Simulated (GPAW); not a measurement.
SiO2

The calculation's input:

```
from ase import Atoms
from ase.dft.bandgap import bandgap
from ase.io import write
from ase.units import Bohr, GPa
from gpaw import GPAW, PW, setup_paths
from gpaw.elf import elf_from_dft_calculation

setup_paths.insert(0, '.')

atoms = Atoms(['Si', 'Si', 'Si', 'O', 'O', 'O', 'O', 'O', 'O'],
              cell=[[4.9149661767, 0.0, 0.0],
                    [-2.4574830884, 4.2564855678, 0.0],
                    [0.0, 0.0, 5.43130114]],
              scaled_positions=[[0.46891141, 0.0, 0.3333333333],
                                [0.0, 0.46891141, 0.6666666667],
                                [0.53108859, 0.53108859, 0.0],
                                [0.85582882, 0.58660571, 0.8817756867],
                                [0.73077689, 0.14417118, 0.5484423533],
                                [0.41339429, 0.26922311, 0.21510902],
                                [0.14417118, 0.73077689, 0.4515576467],
                                [0.58660571, 0.85582882, 0.1182243133],
                                [0.26922311, 0.41339429, 0.78489098]],
              pbc=True)

calc = GPAW(mode=PW(680),
            xc='GGA_X_SOGGA+GGA_C_PBE_SOL',
            kpts={'size': (3, 3, 3), 'gamma': True},
            occupations={'name': 'fermi-dirac', 'width': 0.01},
            nbands=43,
            convergence={'density': 1e-05, 'energy': 1e-05},
            maxiter=150,
            txt='gpaw.txt')
atoms.calc = calc
energy = atoms.get_potential_energy()
forces = atoms.get_forces()
stress = atoms.get_stress()
calc.write('gs.gpw')
write('result.traj', atoms)
print(f'Energy: {energy:.6f} eV')
print('Forces (eV/A):')
print(forces.round(4))
print('Stress (GPa):', (stress / GPa).round(3))
print('Fermi level:', round(calc.get_fermi_level(), 4), 'eV')
print(f'Gap: {bandgap(calc)[0]:.4f} eV, direct: {bandgap(calc, direct=True)[0]:.4f} eV')

# fields on the real-space grid
write('density.cube', atoms, data=calc.get_pseudo_density() * Bohr**3)
write('potential.cube', atoms, data=calc.get_electrostatic_potential())
write('elf.cube', atoms, data=elf_from_dft_calculation(calc).data)
```

Command:

```sh
gpaw-setup -f GGA_X_SOGGA+GGA_C_PBE_SOL O Si
OMP_NUM_THREADS=1 python run.py
```

Below, planes, directions and counts refer to the conventional cell (a = 4.91 Å, b = 4.91 Å, c = 5.43 Å, α = 90.00°, β = 90.00°, γ = 120.00°).

Space group P3₁21; a structure from a database of computed crystals, not necessarily the ambient phase; not relaxed (largest force 0.4 eV/Å); computed pressure about 5 GPa in this cell.

Computed with GPAW 26.7.0, Kohn-Sham DFT of a periodic cell, SOGGA, PAW data sets made by gpaw-setup for the functional.

The density is the valence pseudo-density of a PAW calculation; it isn't the true density close to the nuclei.

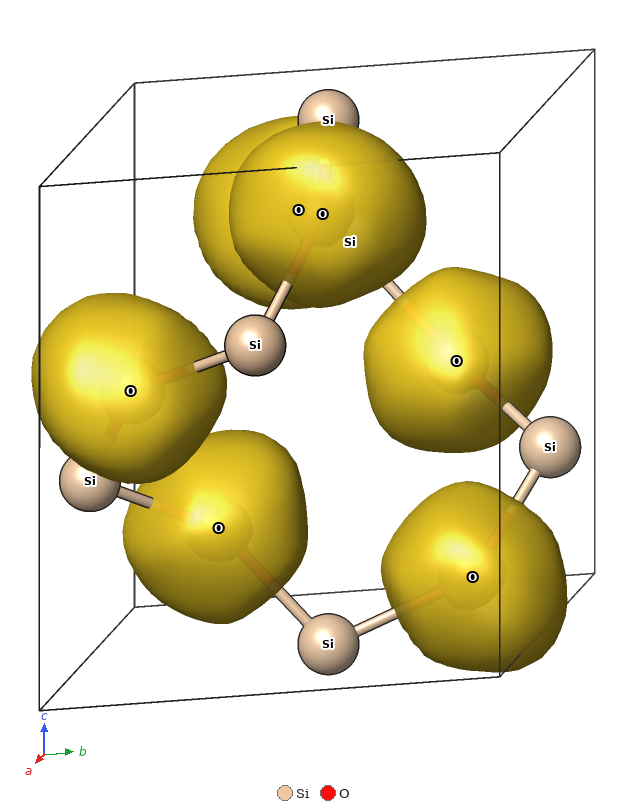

Figure 1. Isosurface of the electron localisation function at 0.65 (yellow), seen slightly off an axis. Core shells and regions of very low density are left out. Sticks mark near contacts.

> Where are the electrons localised?

At this value the surface marks out six regions on O in which the atom's valence shell and bonds are merged, counted in one cell of 9 atoms. Regions shared between cells count once. Along the contacts the grid gives the following. Si–O (1.61 Å): the ELF peaks at about 0.85 between the atoms: a polar covalent bond.

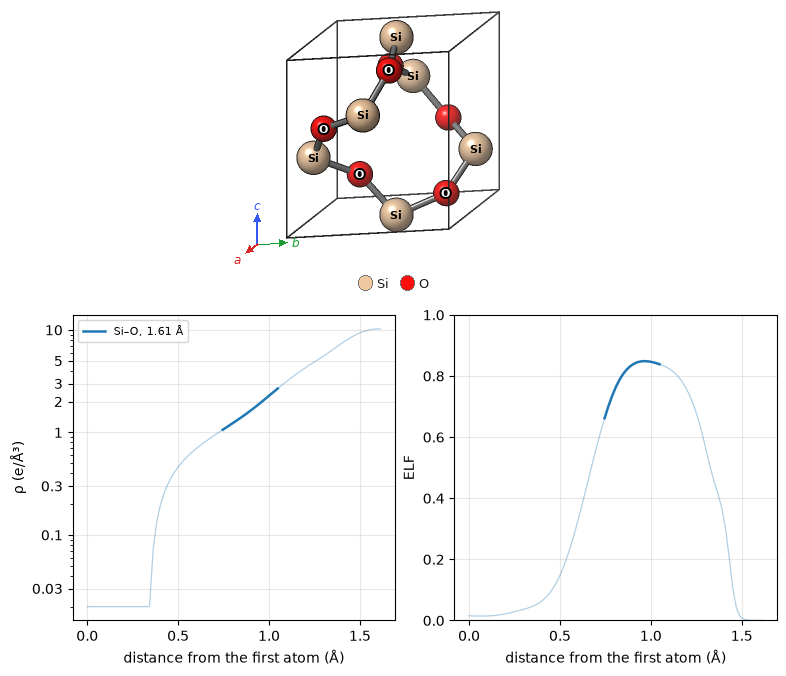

Figure 2. Valence charge density (pseudo) and ELF along straight lines between neighbouring atoms. Thin, pale parts lie inside the atomic spheres. The structure is drawn too.

> What kind of bonding do the profiles show?

Si–O (1.61 Å): ρ is about 1.3 e/Å³ halfway; the ELF peaks at about 0.85 between the atoms: a short, strongly polar bond.

> Does the calculation make it a metal, or give it a gap?

It is gapped, with a Kohn–Sham gap of 5.8 eV on the k-point mesh (the band edges may lie off the mesh, which would make the gap smaller).

Timing: the GPAW run behind this (9 atoms in its input) took 51 s (wall time) on one thread of Arm Neoverse V1. The host was shared, so the time is rough.
